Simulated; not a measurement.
# Si3NiP4 (I-42m): how G0W0 depends on its starting point

How much of the starting functional survives in the G0W0 gap of Si3NiP4 (I-42m)?

Calculated with an electronic-structure code; G0W0 on several functionals, plane waves, PAW.

In doubt: one-shot GW on d or f shells is unsure, so the values of those runs are not to be relied on.

## 1. The structure

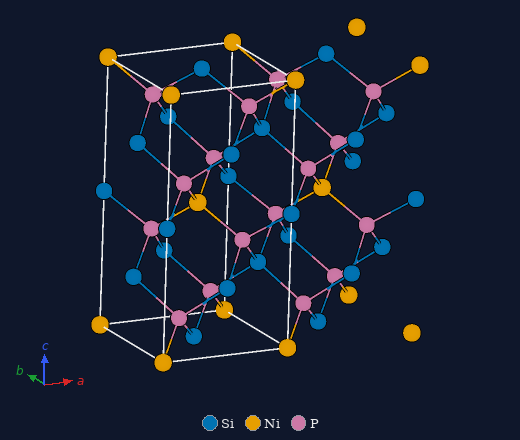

The cell as given, slightly off an axis (silicon blue, nickel orange, phosphorus pink). 2×1×1 cells are drawn. This picture shows the conventional cell, with its axes. Bonds to atoms that aren't drawn are left out. Some periodic images of atoms are drawn too.

Structure file:

```cif
data_structure
_symmetry_space_group_name_H-M 'P 1'
_symmetry_Int_Tables_number 1
_cell_length_a 6.3319
_cell_length_b 6.3319
_cell_length_c 6.3319
_cell_angle_alpha 131.911
_cell_angle_beta 131.911
_cell_angle_gamma 70.370
_cell_volume 137.78
loop_
_atom_site_label
_atom_site_type_symbol
_atom_site_fract_x
_atom_site_fract_y
_atom_site_fract_z
_atom_site_occupancy
Si1 Si 0.50000 0.50000 0.00000 1
Si2 Si 0.25000 0.75000 0.50000 1
Si3 Si 0.75000 0.25000 0.50000 1
Ni4 Ni 0.00000 0.00000 0.00000 1
P5 P 0.63860 0.12420 0.00000 1
P6 P 0.87580 0.87580 0.51440 1
P7 P 0.12420 0.63860 0.00000 1
P8 P 0.36140 0.36140 0.48560 1
```

The cell and positions come from the Crystallography Open Database and are kept as given unless a step says otherwise. The default PAW set here is soft_2. Its files were made with PBE.

## 2. G0W0 on LDA

G0W0 replaces the xc potential by the self-energy, built once from these orbitals. Only a window of levels is corrected, while the sums run over the empty bands that the input names.

This step: G0W0 on LDA, plane waves, PAW.

The input, input.yaml:

```yaml
crystal:
  lattice:
    - [-2.5799, 2.5799, 5.175]
    - [2.5799, -2.5799, 5.175]
    - [2.5799, 2.5799, -5.175]
  atoms:
    - { symbol: Si, position: [0.5, 0.5, 0.0] }
    - { symbol: Si, position: [0.25, 0.75, 0.5] }
    - { symbol: Si, position: [0.75, 0.25, 0.5] }
    - { symbol: Ni, position: [0.0, 0.0, 0.0] }
    - { symbol: P, position: [0.6386, 0.1242, 0.0] }
    - { symbol: P, position: [0.8758, 0.8758, 0.5144] }
    - { symbol: P, position: [0.1242, 0.6386, 0.0] }
    - { symbol: P, position: [0.3614, 0.3614, 0.4856] }
kpoints:
  mp_grid: { grid: [4, 4, 4] }
hamiltonian:
  xc: lda
scf:
  occupations: { method: fixed }
gw:
  n_empty_bands: 1091
  ecut_chi: 230.0
  qp_bands: [v2, c2]
  qp_kpoints: band_edges
  screening: { model: contour_deformation }
```

Command:

```console
$ dft run input.yaml --threads 3 --pin off --max-ram 92160MiB --backend cuda --events-out ev --progress --plain --runs-dir out --devices 1 --max-vram 13GiB
```

Numbers of over 12 decimals in the logs are rounded to 6 here.

Log:

```text
GPUs: using 1 of 1 available (devices: 1).
Engine: dft, x86_64-unknown-linux-gnu
Pseudopotentials: kind: paw
Pseudopotential: Si, paw, valence charge 4, recommended cutoff 420 eV (normal), Si.paw
Pseudopotential: Ni, paw, valence charge 18, recommended cutoff 420 eV (normal), Ni.paw
Pseudopotential: P, paw, valence charge 5, recommended cutoff 420 eV (normal), P.paw
Functional definition: SPW92
  exchange = slater_x
  correlation = pw_c
device memory: the entry about to start is reckoned to put 2.6 GiB on a device that reports 56.0 GiB free (of which the cap on the GPU budget leaves the run 13.0 GiB)
GPU FFT provider: cuFFT
GPU libraries: cuBLAS 13.8.2, cuFFT 12.4.0, cuSOLVER 12.3.4
Crystal: 8 atoms, lattice volume = 137.777 Å³
Basis set: ecut = 420 eV, 2705 PW (Γ)
Bands: 33, of which v1, the nominal top of the filled ones, is band 25 counted from 1 (24 counted from 0)
Symmetry: 8 space group operations
Space group: I-42m (ITA 121), of the structure as read, at distance tolerance 5.2e-5 Å
k-points: 13 of 64 (time reversal used)
Non-local potential: Si, projectors of the file, l = 0: 2, l = 1: 2, l = 2: 2
Non-local potential: Ni, projectors of the file, l = 0: 3, l = 1: 2, l = 2: 3, l = 3: 1
Non-local potential: P, projectors of the file, l = 0: 2, l = 1: 2, l = 2: 2
PAW form: soft (Blöchl's): semilocal exchange-correlation on the pseudo side does not see the compensation charge
PAW frozen core: Si, regenerated for the run's functional, and the local potential with it (the file was generated under x = pbe(κ = 0.804, μ = 0.219515), c = pbe(β = 0.066725))
PAW frozen core: Ni, regenerated for the run's functional, and the local potential with it (the file was generated under x = pbe(κ = 0.804, μ = 0.219515), c = pbe(β = 0.066725))
PAW frozen core: P, regenerated for the run's functional, and the local potential with it (the file was generated under x = pbe(κ = 0.804, μ = 0.219515), c = pbe(β = 0.066725))
PAW one-centre angular grid: Si, 110 points (default); XC on 64 Gauss nodes
PAW one-centre angular grid: Ni, 590 points (default); XC on 64 Gauss nodes
PAW one-centre angular grid: P, 110 points (default); XC on 64 Gauss nodes
Initial density: superposition of atomic densities (neutral atoms: chi_scale 0, normalization atom), corrected by the library's trained network
Initial wavefunctions: pseudopotential atomic-orbital guess
GPU buffer pool allocated for 91125 grid points (all kernels)
GPU transforms: local potential and band sums: pruned to the plane-wave sphere, on 45×45×45
Functional: x = slater, c = lda
SCF iter   1: F=—  HF=-10505.559935 eV  |F-HF|=—  |Δ(HF+E_count)|=         —  Δρ=8.50e-3  dr2=5.73e-2  ethr=1.77e-3  ⟨swp⟩=6.0  Hψ=1945  notcnv=0  defer=67
preconditioner: auto → Resta (q_TF=auto, 2.304 Å⁻¹)  ε∞=7.5  [insulator: Δε(μ)=0.283 eV  Ē_g=8.037 eV  n_scr=30 (ndim 8)  ℏωp=20.5 eV  f_vac=0.000  ε∞_Penn≈7.5]
SCF iter   2: F=—  HF=-10505.572747 eV  |F-HF|=—  |Δ(HF+E_count)|=   1.28e-2  Δρ=1.52e-2  dr2=2.61e-1  ethr=1.15e-4  ⟨swp⟩=3.0  Hψ=905  notcnv=0  defer=77
SCF iter   3: F=—  HF=-10505.551336 eV  |F-HF|=—  |Δ(HF+E_count)|=   2.14e-2  Δρ=5.31e-3  dr2=2.49e-2  ethr=1.15e-4  ⟨swp⟩=2.4  Hψ=756  notcnv=0  defer=73
SCF iter   4: F=—  HF=-10505.548505 eV  |F-HF|=—  |Δ(HF+E_count)|=   2.83e-3  Δρ=4.56e-4  dr2=1.86e-4  ethr=4.98e-5  ⟨swp⟩=2.2  Hψ=618  notcnv=0  defer=76
SCF iter   5: F=—  HF=-10505.548454 eV  |F-HF|=—  |Δ(HF+E_count)|=   5.14e-5  Δρ=1.70e-4  dr2=2.63e-5  ethr=3.72e-7  ⟨swp⟩=2.8  Hψ=797  notcnv=0  defer=76
SCF iter   6: F=—  HF=-10505.548452 eV  |F-HF|=—  |Δ(HF+E_count)|=   1.85e-6  Δρ=2.85e-5  dr2=9.53e-7  ethr=5.26e-8  ⟨swp⟩=2.1  Hψ=495  notcnv=0  defer=76
SCF iter   7: F=—  HF=-10505.548452 eV  |F-HF|=—  |Δ(HF+E_count)|=   1.37e-7  Δρ=3.52e-5  dr2=1.48e-6  ethr=1.91e-9  ⟨swp⟩=2.8  Hψ=765  notcnv=0  defer=76
SCF iter   8: F=-10505.548452 eV  HF=-10505.548452 eV  |F-HF|=7.35e-9  |Δ(HF+E_count)|=   1.10e-7  Δρ=2.67e-6  dr2=7.10e-9  ethr=2.00e-10  ⟨swp⟩=11.7  Hψ=2537  notcnv=0
SCF 1 converged in 8 iterations: F = -10505.548452 eV  dr2 = 7.10e-9
  greatest PAW one-centre occupation: 1.002 electrons in one spin orbital (limit 2), on the Ni atom at site 3 (counted from 0), in its partial waves of l = 1
device memory: the entry about to start is reckoned to put 3.5 GiB on a device that reports 56.5 GiB free (of which the cap on the GPU budget leaves the run 13.0 GiB)
NSCF: frozen V_eff on 13 k-points
the band table was solved once the SCF had ended and its energy, with any forces and stress, was formed, with the checks that follow a solve (1940 applications of the Hamiltonian). They found nothing against the state; the energy, forces and stress were not computed again (output.eigenvalues in the input reference)
device memory: the entry about to start is reckoned to put 9.5 GiB on a device that reports 50.8 GiB free (of which the cap on the GPU budget leaves the run 13.0 GiB)
NSCF: frozen V_eff on 13 k-points
G₀W₀ screening: q 1/13
[... further progress lines ...]
device memory: the entry about to start is reckoned to put 0.7 GiB on a device that reports 32.5 GiB free (of which the cap on the GPU budget leaves the run 13.0 GiB)
NSCF: frozen V_eff on 1 k-points
device memory: the entry about to start is reckoned to put 0.7 GiB on a device that reports 32.6 GiB free (of which the cap on the GPU budget leaves the run 13.0 GiB)
NSCF: frozen V_eff on 1 k-points
SCF converged after 8 iterations
Free energy (F): -10505.548452 eV
Harris-Foulkes:  -10505.548452 eV  (|F-HF|=7.35e-9)
Internal energy: -10505.548452 eV  (E = F + TS)
E sigma→0 (E₀):  -10505.548452 eV
Fermi energy:    8.615041 eV
--- Per-component energies (eV) ---
  E_band       = -388.288310
  E_kinetic    = 698.608609
  E_local      = -6228.095044  (includes V_loc(G=0)·N_el)
  E_nonlocal   = 858.245199
  E_hartree    = 2676.080319
  E_xc         = -498.772755
  E_vxc        = -501.023981  (∫ρ·V_xc dr)
  E_paw        = -5182.016825  (= ΣΔE_a)
  E_vpaw       = -568.191516  (= ΣTr[D̂ρ^β])
  E_aug_tail   = 0.000434  (compensation charges beyond the density's cutoff)
  E_ewald      = -2830.754907
  E_core_change = 1.156519  (= ΣΔE_core)
  E_smearing   = -0.000000  (= −TS)
  E_closure    = -0.000000  (closes the sum)
  Σ components = -10505.548452   (vs F -10505.548452, Δ=0.00e0)
--- Band table (eV; the first three rows and the last of 13) ---
  k-point 0: bands = [... 21 lower, 6.9652, 8.1978, 8.6150, 8.6150, 9.1160, 9.3011, 10.7620, 10.7620, ... 4 higher]
  k-point 1: bands = [... 21 lower, 7.0118, 7.2460, 7.5608, 8.5054, 9.3967, 10.6293, 10.8382, 11.1324, ... 4 higher]
  k-point 2: bands = [... 21 lower, 7.0657, 7.8701, 8.2202, 8.3068, 9.3016, 9.9638, 10.1724, 11.1775, ... 4 higher]
  k-point 12: bands = [... 21 lower, 6.3747, 7.5892, 7.5892, 7.6803, 8.9090, 9.0048, 9.0048, 9.2245, ... 4 higher]
--- G₀W₀: contour deformation, 9 samples at zero and on the imaginary axis and 1 off it, 64 q-points, 1091 empty bands' worth ---
  eigenvalues of the whole cell's RPA ε∞ on this k-mesh (on a slab, of 1 + 4πα/V) = 18.8603, 18.8603, 20.5247; static W/v taken at q = 0 is 0.051669
  gw.qp_kpoints: band_edges: 10 of 13 stored k-points solved, in 1 pass; an edge of the gap read off the rows below is read off those points alone
    valence top: of the k-points left out ik 4 came nearest to being solved in a further pass, in band 25 (counted from 1, as in the quasiparticle table): it holds the edge there only if its correction is more favourable than any solved in that band by at least 0.394 eV; those differ by 0.297 eV
    conduction bottom: of the k-points left out ik 11 came nearest to being solved in a further pass, in band 26 (counted from 1, as in the quasiparticle table): it holds the edge there only if its correction is more favourable than any solved in that band by at least 0.881 eV; those differ by 0.156 eV
    ik  band        ε_KS         Σx   Σc(E_QP)       V_xc       Z   E_QP_lin       E_QP  E_QP is
     0    24      8.6150   -23.4964     2.2775   -21.2316  0.7158     8.6277     8.6278  root
     0    25      8.6150   -23.4964     2.2775   -21.2316  0.7158     8.6277     8.6278  root
     0    26      9.1160   -18.4789    -1.7056   -20.5044  0.7240     9.4371     9.4359  root
     0    27      9.3011   -12.5424    -3.3623   -16.2206  0.7465     9.6187     9.6170  root
     1    24      7.5608   -26.1219     3.4966   -22.8229  0.6707     7.7569     7.7584  root
     1    25      8.5054   -23.5047     2.3957   -21.1320  0.7123     8.5284     8.5284  root
     1    26      9.3967   -10.0368    -3.7910   -14.0759  0.7525     9.6460     9.6447  root
     1    27     10.6293    -9.5474    -4.5019   -14.2917  0.7385    10.8732    10.8717  root
     2    24      8.2202   -19.7003     1.6483   -18.0044  0.7235     8.1725     8.1726  root
     2    25      8.3068   -27.1513     3.3507   -23.9348  0.6917     8.4405     8.4410  root
     2    26      9.3016   -16.0176    -2.7157   -19.0891  0.7331     9.6594     9.6574  root
     2    27      9.9638    -7.6095    -4.5567   -12.3802  0.7536    10.1789    10.1778  root
     3    24      7.7066   -24.7776     3.1165   -21.7784  0.6853     7.8235     7.8240  root
     3    25      8.2749   -24.3190     2.5976   -21.7855  0.7057     8.3389     8.3391  root
     3    26      9.8841    -9.4192    -4.0178   -13.6365  0.7501    10.0844    10.0836  root
     3    27     10.1238   -10.6620    -3.8681   -14.7761  0.7446    10.3711    10.3697  root
     6    24      7.9953   -24.6226     2.8859   -21.8143  0.6975     8.0728     8.0731  root
     6    25      8.2657   -24.9771     2.8849   -22.1698  0.7004     8.3432     8.3434  root
     6    26      9.4361    -9.8327    -3.9475   -14.0221  0.7535     9.6792     9.6780  root
     6    27      9.6779   -12.2341    -3.4073   -15.9306  0.7431     9.9686     9.9670  root
     7    24      8.1956   -24.8956     2.8793   -22.1083  0.6983     8.2873     8.2875  root
     7    25      8.1956   -24.8956     2.8793   -22.1083  0.6983     8.2873     8.2875  root
     7    26      9.8839   -10.1399    -4.1270   -14.5192  0.7466    10.1376    10.1362  root
     7    27      9.8839   -10.1399    -4.1270   -14.5192  0.7466    10.1376    10.1362  root
[...]
10    24      7.7624   -28.9014     4.0294   -25.0953  0.6675     7.9838     7.9857  root
    10    25      7.9077   -26.4384     3.4017   -23.1805  0.6844     8.0508     8.0515  root
    10    26      9.3710    -9.8790    -3.7038   -13.7959  0.7556     9.5849     9.5841  root
    10    27     10.4671    -8.6223    -4.4350   -13.2758  0.7483    10.6867    10.6856  root
    12    24      7.5892   -20.9874     2.5209   -18.4649  0.6989     7.5876     7.5876  root
    12    25      7.6803   -30.6169     4.3368   -26.5896  0.6561     7.9860     7.9898  root
    12    26      8.9090    -9.1674    -3.7827   -13.1641  0.7570     9.1238     9.1230  root
    12    27      9.0048   -15.5602    -2.4369   -18.3442  0.7328     9.3535     9.3519  root
```

Run time: 3.1 min. Hardware: 1 × NVIDIA H100 80GB HBM3 (shared by 6 runs) with 3 threads of AMD EPYC 7R13 (Zen 3), shared host; peak memory 4.6 GiB.

This step gave:

* bands summed: 1116
* RPA ε∞ on this mesh (eigenvalues): 18.86, 18.86, 20.52
* plane waves in the screening matrix: 1065
* q-points in the mesh: 64
* G0W0 gap on the mesh: 0.4952 eV
* k of the valence top: 0, 0, 0
* k of the conduction bottom: -0.5, -0.5, -0.5
* starting gap on the mesh: 0.2940 eV
* Z at the valence top: 0.7158
* Z at the conduction bottom: 0.7570
* least direct G0W0 gap on the computed points: 0.8082 eV

The gap on the mesh goes from 0.29 eV to 0.50 eV, a correction of +0.20 eV. Between the two edge states, bare exchange in place of the xc potential would open the gap by 6.26 eV, and correlation takes back 6.06 eV.

(Continued in part 2 of 2.)

[Paths, hosts, dates, memory and timing lines, banners, echoed tables and standing remarks are left out of the program output.]

[Logs are printed without paths, hosts, clocks, repeated set-up lines and the standing remarks that a program may print on its own settings, such as how far it seeks lower states.]

[Runs of the session that timed out or met a known fault of the program may be left out.]

[Cells called generated may have been cut or substituted from an entry of the Crystallography Open Database or the Materials Project.]

[Hosts, paths, dates, database ids (printed as entryN), source tags and the programs' standing remarks are cut or masked in the printed files.]
